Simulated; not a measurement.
**Molecular dynamics, with input and output: C2H7FOSi (part 1 of 3)**

- system: C2H7FOSi
- method: RKS PBE-d3bjatm/def2-SVP

The geometry comes from this level: PBE0-D4/def2-TZVP. Figures and captions count atoms from 1; the log counts them from 0 in places.

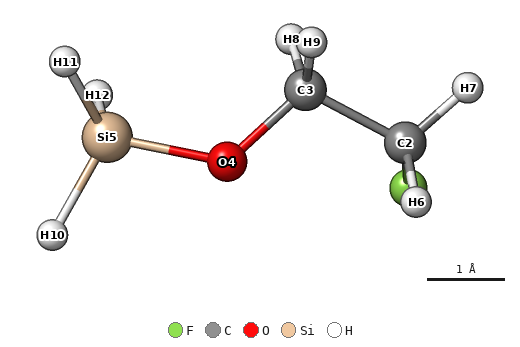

*The structure as given in the input (ball-and-stick view, seen at a tilt; atoms are numbered from 1 in the order of the input).*

The input:
```yaml
crystal:
  periodic: [false, false, false]
  atoms:
    - {symbol: F, position_ang: [-0.681462, 2.243774, 0.701327]}
    - {symbol: C, position_ang: [-0.675925, 1.059627, 1.409280]}
    - {symbol: C, position_ang: [-0.545207, -0.111696, 0.479408]}
    - {symbol: O, position_ang: [0.748289, -0.148646, -0.070302]}
    - {symbol: Si, position_ang: [1.100119, -0.869413, -1.505654]}
    - {symbol: H, position_ang: [0.165708, 1.086405, 2.107334]}
    - {symbol: H, position_ang: [-1.615669, 0.991044, 1.967090]}
    - {symbol: H, position_ang: [-1.310465, -0.029723, -0.304905]}
    - {symbol: H, position_ang: [-0.744368, -1.029369, 1.049914]}
    - {symbol: H, position_ang: [2.514336, -0.547128, -1.799135]}
    - {symbol: H, position_ang: [0.918525, -2.346101, -1.423935]}
    - {symbol: H, position_ang: [0.203118, -0.353975, -2.576321]}
basis:
  gaussian: {orbitals: def2-SVP}
hamiltonian: {xc: {name: PBE}, dispersion: d3bjatm}
md: {timestep: 2 fs, n_steps: 50, ensemble: nvt_langevin, temperature: 500, initial_velocities: maxwell_boltzmann, friction: 0.01, seed: 808}
```

Command:
```bash
dft run in.yaml --threads 4 --pin off --events-out ev --progress --plain --max-ram 10444MiB
```

Output:
```
Functional definition: PBE
  name "PBE"
  cite "Perdew, Burke & Ernzerhof, Phys. Rev. Lett. 77, 3865 (1996) doi:10.1103/PhysRevLett.77.3865"
  parent pbe
  parameter kappa = 0.804
  parameter beta = 0.06672455060314922
  exchange = pbe_x(kappa = kappa, mu = beta*pi^2/3)
  correlation = pbe_c(beta = beta)
1209 factors; their error is unknown
mean field evaluation 1: about -14803.7048 eV, gradient 5.4e1 eV
mean field evaluation 2: about -14785.7968 eV, gradient 1.1e2 eV
mean field evaluation 4: about -14810.0462 eV, gradient 6.9e0 eV
mean field evaluation 8: about -14810.1434 eV, gradient 1.5e-1 eV
mean field evaluation 16: about -14810.0667 eV, gradient 1.1e-4 eV
mean field -14810.06667665 eV, -544.2599117431 hartree, gradient 2.3e-5 eV, S^2 0.000000; 0 other end points of the search recorded, 0 dependent functions left out
the calculation of the forces begins
reference -14810.06671144 eV, -544.2599130215 hartree; 25, 25 occupied and 84, 84 virtual orbitals, 1209 factors
md step     0: t =     0.00 fs  T =   458.3 K  F+E_penalty+E_count = -14810.28032262 eV  E_kin = 0.710930 eV  (27 SCF iters)
these checks for a lower state are left out or cut short: starts, cluster_reference, orbital_swaps, neighbouring_geometries, increment
1209 factors; their error is unknown
mean field -14809.92506115 eV, -544.2547074697 hartree, gradient 1.6e-5 eV, S^2 0.000000; 0 other end points of the search recorded, 0 dependent functions left out
the calculation of the forces begins
reference -14809.92509587 eV, -544.2547087454 hartree; 25, 25 occupied and 84, 84 virtual orbitals, 1209 factors
md step     1: t =     2.00 fs  T =   368.6 K  F+E_penalty+E_count = -14810.13855575 eV  E_kin = 0.571674 eV  (30 SCF iters, 3 dispersion substeps)
[... from here on the SCF iterations and repeated set-up lines of each step are left out, up to the last step ...]
md step     2: t =     4.00 fs  T =   228.6 K  F+E_penalty+E_count = -14809.93448433 eV  E_kin = 0.354559 eV  (29 SCF iters, 3 dispersion substeps)
md step     3: t =     6.00 fs  T =   188.2 K  F+E_penalty+E_count = -14809.89816027 eV  E_kin = 0.291882 eV  (30 SCF iters, 3 dispersion substeps)
md step     4: t =     8.00 fs  T =   148.1 K  F+E_penalty+E_count = -14809.81232865 eV  E_kin = 0.229661 eV  (30 SCF iters, 3 dispersion substeps)
md step     5: t =    10.00 fs  T =   151.1 K  F+E_penalty+E_count = -14809.85175901 eV  E_kin = 0.234346 eV  (30 SCF iters, 3 dispersion substeps)
md step     6: t =    12.00 fs  T =   241.2 K  F+E_penalty+E_count = -14809.98942667 eV  E_kin = 0.374180 eV  (30 SCF iters, 3 dispersion substeps)
md step     7: t =    14.00 fs  T =   329.3 K  F+E_penalty+E_count = -14810.06493569 eV  E_kin = 0.510737 eV  (31 SCF iters, 3 dispersion substeps)
md step     8: t =    16.00 fs  T =   372.2 K  F+E_penalty+E_count = -14810.15128156 eV  E_kin = 0.577327 eV  (31 SCF iters, 3 dispersion substeps)
md step     9: t =    18.00 fs  T =   392.6 K  F+E_penalty+E_count = -14810.12256568 eV  E_kin = 0.608940 eV  (30 SCF iters, 3 dispersion substeps)
md step    10: t =    20.00 fs  T =   329.7 K  F+E_penalty+E_count = -14810.03560788 eV  E_kin = 0.511421 eV  (31 SCF iters, 3 dispersion substeps)
md step    11: t =    22.00 fs  T =   394.1 K  F+E_penalty+E_count = -14810.01882248 eV  E_kin = 0.611275 eV  (31 SCF iters, 3 dispersion substeps)
md step    12: t =    24.00 fs  T =   243.2 K  F+E_penalty+E_count = -14809.70684051 eV  E_kin = 0.377295 eV  (31 SCF iters, 3 dispersion substeps)
md step    13: t =    26.00 fs  T =   232.5 K  F+E_penalty+E_count = -14809.63657874 eV  E_kin = 0.360708 eV  (31 SCF iters, 3 dispersion substeps)
md step    14: t =    28.00 fs  T =   279.8 K  F+E_penalty+E_count = -14809.71930624 eV  E_kin = 0.434076 eV  (31 SCF iters, 3 dispersion substeps)
md step    15: t =    30.00 fs  T =   231.2 K  F+E_penalty+E_count = -14809.66376169 eV  E_kin = 0.358692 eV  (31 SCF iters, 3 dispersion substeps)
md step    16: t =    32.00 fs  T =   316.0 K  F+E_penalty+E_count = -14809.81627427 eV  E_kin = 0.490139 eV  (31 SCF iters, 3 dispersion substeps)
md step    17: t =    34.00 fs  T =   287.1 K  F+E_penalty+E_count = -14809.77368850 eV  E_kin = 0.445255 eV  (29 SCF iters, 3 dispersion substeps)
md step    18: t =    36.00 fs  T =   350.3 K  F+E_penalty+E_count = -14809.85228244 eV  E_kin = 0.543406 eV  (31 SCF iters, 3 dispersion substeps)
md step    19: t =    38.00 fs  T =   380.3 K  F+E_penalty+E_count = -14809.91221767 eV  E_kin = 0.589936 eV  (31 SCF iters, 3 dispersion substeps)
md step    20: t =    40.00 fs  T =   333.7 K  F+E_penalty+E_count = -14809.82874620 eV  E_kin = 0.517686 eV  (30 SCF iters, 3 dispersion substeps)
md step    21: t =    42.00 fs  T =   401.7 K  F+E_penalty+E_count = -14809.96639960 eV  E_kin = 0.623078 eV  (30 SCF iters, 3 dispersion substeps)
md step    22: t =    44.00 fs  T =   413.2 K  F+E_penalty+E_count = -14809.94703811 eV  E_kin = 0.640986 eV  (29 SCF iters, 3 dispersion substeps)
md step    23: t =    46.00 fs  T =   379.0 K  F+E_penalty+E_count = -14809.84876509 eV  E_kin = 0.587832 eV  (31 SCF iters, 3 dispersion substeps)
md step    24: t =    48.00 fs  T =   337.9 K  F+E_penalty+E_count = -14809.78954315 eV  E_kin = 0.524098 eV  (29 SCF iters, 3 dispersion substeps)
md step    25: t =    50.00 fs  T =   314.9 K  F+E_penalty+E_count = -14809.72004149 eV  E_kin = 0.488513 eV  (29 SCF iters, 3 dispersion substeps)
md step    26: t =    52.00 fs  T =   319.5 K  F+E_penalty+E_count = -14809.76047884 eV  E_kin = 0.495624 eV  (31 SCF iters, 3 dispersion substeps)
md step    27: t =    54.00 fs  T =   316.9 K  F+E_penalty+E_count = -14809.79494018 eV  E_kin = 0.491488 eV  (30 SCF iters, 3 dispersion substeps)
md step    28: t =    56.00 fs  T =   349.9 K  F+E_penalty+E_count = -14809.88108763 eV  E_kin = 0.542715 eV  (30 SCF iters, 3 dispersion substeps)
md step    29: t =    58.00 fs  T =   429.1 K  F+E_penalty+E_count = -14809.94409088 eV  E_kin = 0.665594 eV  (29 SCF iters, 3 dispersion substeps)
md step    30: t =    60.00 fs  T =   460.9 K  F+E_penalty+E_count = -14809.91598186 eV  E_kin = 0.714860 eV  (29 SCF iters, 3 dispersion substeps)
md step    31: t =    62.00 fs  T =   421.7 K  F+E_penalty+E_count = -14809.86343083 eV  E_kin = 0.654073 eV  (31 SCF iters, 3 dispersion substeps)
md step    32: t =    64.00 fs  T =   360.2 K  F+E_penalty+E_count = -14809.72133966 eV  E_kin = 0.558776 eV  (30 SCF iters, 3 dispersion substeps)
md step    33: t =    66.00 fs  T =   335.9 K  F+E_penalty+E_count = -14809.74811476 eV  E_kin = 0.521025 eV  (28 SCF iters, 3 dispersion substeps)
md step    34: t =    68.00 fs  T =   419.5 K  F+E_penalty+E_count = -14809.85085237 eV  E_kin = 0.650680 eV  (30 SCF iters, 3 dispersion substeps)
md step    35: t =    70.00 fs  T =   414.2 K  F+E_penalty+E_count = -14809.82249832 eV  E_kin = 0.642507 eV  (30 SCF iters, 3 dispersion substeps)
md step    36: t =    72.00 fs  T =   520.8 K  F+E_penalty+E_count = -14809.91627140 eV  E_kin = 0.807883 eV  (29 SCF iters, 3 dispersion substeps)
md step    37: t =    74.00 fs  T =   462.6 K  F+E_penalty+E_count = -14809.89950818 eV  E_kin = 0.717476 eV  (29 SCF iters, 3 dispersion substeps)
md step    38: t =    76.00 fs  T =   467.0 K  F+E_penalty+E_count = -14809.84269645 eV  E_kin = 0.724335 eV  (31 SCF iters, 3 dispersion substeps)
md step    39: t =    78.00 fs  T =   453.2 K  F+E_penalty+E_count = -14809.87317447 eV  E_kin = 0.702960 eV  (30 SCF iters, 3 dispersion substeps)
md step    40: t =    80.00 fs  T =   447.0 K  F+E_penalty+E_count = -14809.74657910 eV  E_kin = 0.693308 eV  (30 SCF iters, 3 dispersion substeps)
md step    41: t =    82.00 fs  T =   392.4 K  F+E_penalty+E_count = -14809.71449324 eV  E_kin = 0.608700 eV  (30 SCF iters, 3 dispersion substeps)
md step    42: t =    84.00 fs  T =   380.6 K  F+E_penalty+E_count = -14809.65549243 eV  E_kin = 0.590302 eV  (31 SCF iters, 3 dispersion substeps)
md step    43: t =    86.00 fs  T =   296.5 K  F+E_penalty+E_count = -14809.51509300 eV  E_kin = 0.459914 eV  (31 SCF iters, 3 dispersion substeps)
md step    44: t =    88.00 fs  T =   402.0 K  F+E_penalty+E_count = -14809.66827846 eV  E_kin = 0.623494 eV  (30 SCF iters, 3 dispersion substeps)
md step    45: t =    90.00 fs  T =   467.0 K  F+E_penalty+E_count = -14809.72273562 eV  E_kin = 0.724401 eV  (29 SCF iters, 3 dispersion substeps)
md step    46: t =    92.00 fs  T =   569.3 K  F+E_penalty+E_count = -14809.82397969 eV  E_kin = 0.883014 eV  (30 SCF iters, 3 dispersion substeps)
md step    47: t =    94.00 fs  T =   547.3 K  F+E_penalty+E_count = -14809.92890751 eV  E_kin = 0.848917 eV  (29 SCF iters, 3 dispersion substeps)
md step    48: t =    96.00 fs  T =   393.4 K  F+E_penalty+E_count = -14809.65948240 eV  E_kin = 0.610154 eV  (29 SCF iters, 3 dispersion substeps)
md step    49: t =    98.00 fs  T =   428.8 K  F+E_penalty+E_count = -14809.74369780 eV  E_kin = 0.665083 eV  (29 SCF iters, 3 dispersion substeps)
these checks for a lower state are left out or cut short: starts, cluster_reference, orbital_swaps, neighbouring_geometries, increment
1209 factors; their error is unknown
mean field -14809.36705842 eV, -544.2342012473 hartree, gradient 2.0e-5 eV, S^2 0.000000; 0 other end points of the search recorded, 0 dependent functions left out
the calculation of the forces begins
reference -14809.36709320 eV, -544.2342025256 hartree; 25, 25 occupied and 84, 84 virtual orbitals, 1209 factors
1209 factors; their error is unknown
mean field evaluation 416: about -14809.4451 eV, gradient 7.2e-1 eV
mean field -14809.36705842 eV, -544.2342012473 hartree, gradient 2.0e-5 eV, S^2 0.000000; 1 other end points of the search recorded, 0 dependent functions left out
the calculation of the forces begins
reference -14809.36709320 eV, -544.2342025256 hartree; 25, 25 occupied and 84, 84 virtual orbitals, 1209 factors
md step    50: t =   100.00 fs  T =   347.8 K  F+E_penalty+E_count = -14809.57853843 eV  E_kin = 0.539422 eV  (28 SCF iters, 3 dispersion substeps)
```

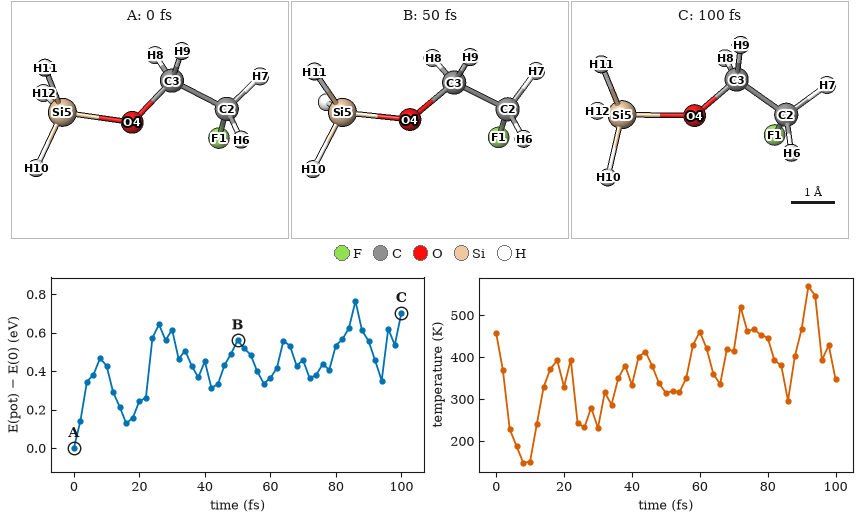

*Frames of the molecular dynamics (ball-and-stick, seen at a tilt) above the curves, on which the letters mark them.*

The trajectory kept here has 51 frames over 100 fs. The temperature starts at 458 K, ranges from 148 to 569 K and averages 412 K over the second half. The potential energy ends 0.702 eV above its first value. After an unweighted best fit of the last frame on the first, the root-mean-square displacement is 0.24 Å.

```
Total energy: -14809.57857321 eV, -544.2419742727 hartree
Atom 0 at    -0.709420     2.264030     0.543413 Å, force     0.140325    -0.090287     0.605312 eV/Å
Atom 1 at    -0.409556     1.272047     1.510954 Å, force    -2.979285     1.312229     1.069877 eV/Å
Atom 2 at    -0.346031     0.015425     0.765163 Å, force    -2.871434    -1.703136    -1.024922 eV/Å
Atom 3 at     0.815944     0.015341     0.127101 Å, force     3.973992    -0.529519    -2.195644 eV/Å
Atom 4 at     1.487972    -0.722769    -1.240512 Å, force     1.204629    -0.020336     1.271905 eV/Å
Atom 5 at     0.536763     1.566829     1.956616 Å, force     0.556175    -0.048917     0.621656 eV/Å
Atom 6 at    -1.308058     1.209969     2.269384 Å, force     1.410101     0.362277    -0.794873 eV/Å
Atom 7 at    -1.182880     0.169078    -0.037860 Å, force     0.295217    -0.639548     1.216191 eV/Å
Atom 8 at    -0.495870    -0.990641     1.310465 Å, force    -0.258570     1.117238     0.002368 eV/Å
Atom 9 at     3.001418    -0.188253    -1.191891 Å, force    -1.322146    -0.714643    -0.116442 eV/Å
Atom 10 at     1.361197    -2.286481    -1.104025 Å, force     0.158854     0.952524    -0.220630 eV/Å
Atom 11 at     0.873979    -0.215104    -2.484484 Å, force    -0.307857     0.002119    -0.434798 eV/Å
Dipole moment:    -0.032564    -0.334410     0.114365 e Å
```

Trajectory as extended XYZ (Å, eV, eV/Å), 38 of the 51 frames kept, from step=0 to step=50:
```
12
Properties=species:S:1:pos:R:3:forces:R:3 step=0 time_fs=0.0 energy=-14810.28032 temperature=458.3
F    -0.6815    2.2438    0.7013    0.0190   0.2926  -0.2107
C    -0.6759    1.0596    1.4093   -0.0686   0.3051  -0.4288
C    -0.5452   -0.1117    0.4794    0.3160   0.1240   0.1334
O     0.7483   -0.1486   -0.0703    0.1013   0.4971   0.8096
Si    1.1001   -0.8694   -1.5057    0.1881  -0.3415  -0.6657
H     0.1657    1.0864    2.1073    0.4606  -0.1004   0.4370
H    -1.6157    0.9910    1.9671   -0.5032  -0.1364   0.3794
H    -1.3105   -0.0297   -0.3049   -0.4447   0.0464  -0.3681
H    -0.7444   -1.0294    1.0499   -0.1663  -0.5052   0.2886
H     2.5143   -0.5471   -1.7991    0.3122   0.0606  -0.0826
H     0.9185   -2.3461   -1.4239   -0.0210  -0.3582  -0.0112
H     0.2031   -0.3540   -2.5763   -0.1934   0.1159  -0.2809
12
Properties=species:S:1:pos:R:3:forces:R:3 step=1 time_fs=2.0 energy=-14810.13856 temperature=368.6
F    -0.6834    2.2355    0.6956   -0.1980   0.5724  -0.0735
C    -0.6963    1.0587    1.4075    1.3941   0.6793   0.8469
C    -0.5235   -0.0819    0.4705   -0.6080  -1.4587   0.6329
O     0.7474   -0.1612   -0.0628    0.9081   0.7463   0.6056
Si    1.0994   -0.8678   -1.4988   -0.4765   0.1100  -1.4461
H     0.2116    1.1007    2.1489   -1.2923  -0.2531  -0.8111
H    -1.6534    0.9507    1.9668    0.0450   0.0577   0.0507
H    -1.2753   -0.0776   -0.3444   -0.4271   0.2141   0.0392
H    -0.7053   -0.9969    1.0960   -0.2300  -0.0475  -0.1598
H     2.4855   -0.5555   -1.7973    0.8670   0.2178  -0.1336
H     0.9481   -2.3325   -1.4673   -0.1645  -0.6436   0.0599
H     0.2131   -0.3064   -2.6259    0.1822  -0.1948   0.3890
12
Properties=species:S:1:pos:R:3:forces:R:3 step=3 time_fs=6.0 energy=-14809.89816 temperature=188.2
F    -0.6838    2.2254    0.6799   -0.5022   1.1888   0.0847
C    -0.7220    1.0712    1.4132    0.9311   0.1707  -0.0590
C    -0.4956   -0.0466    0.4644   -1.9526  -2.8274   1.2134
O     0.7511   -0.1799   -0.0458    1.9848   1.0445   0.2306
Si    1.0981   -0.8613   -1.4867    0.5963  -0.5378  -2.1842
H     0.1590    1.0992    2.1277   -0.6540  -0.1101  -0.1125
H    -1.6906    0.8843    1.9637    0.3616   0.4537  -0.2628
H    -1.2408   -0.1484   -0.3752   -0.2877   0.4688   0.5913
H    -0.6365   -0.9412    1.1568   -0.4795   0.0660  -0.4551
H     2.5175   -0.5449   -1.8087    0.2202   0.0912   0.1366
H     1.0119   -2.3840   -1.5336   -0.2613   0.2888   0.1790
H     0.2888   -0.2564   -2.6617    0.0431  -0.2972   0.6381
12
Properties=species:S:1:pos:R:3:forces:R:3 step=4 time_fs=8.0 energy=-14809.81233 temperature=148.1
F    -0.6856    2.2268    0.6727   -0.5281   1.2056   0.2185
C    -0.7294    1.0773    1.4166   -0.4591  -0.1651  -1.8522
C    -0.4900   -0.0431    0.4672   -1.7736  -2.7168   1.5347
O     0.7610   -0.1860   -0.0367    1.8468   1.0695   0.2245
Si    1.0980   -0.8589   -1.4837    1.7500  -0.9657  -1.8833
H     0.0818    1.0812    2.0997    1.3212   0.1246   1.4300
H    -1.6827    0.8656    1.9588   -0.0723   0.5237  -0.1861
H    -1.2348   -0.1580   -0.3508   -0.4944   0.4539   0.1980
H    -0.6283   -0.9282    1.1614   -0.4975  -0.0829  -0.3308
H     2.5541   -0.5200   -1.8135   -0.3942  -0.0950   0.3005
H     1.0335   -2.4064   -1.5595   -0.2650   0.6427   0.2450
H     0.3426   -0.2653   -2.6346   -0.4339   0.0054   0.1011
```

Run time: the run behind this (12 atoms in its input) took 62 s on 4 threads of Arm Neoverse V1. The host was shared with other jobs. The program was a development build.
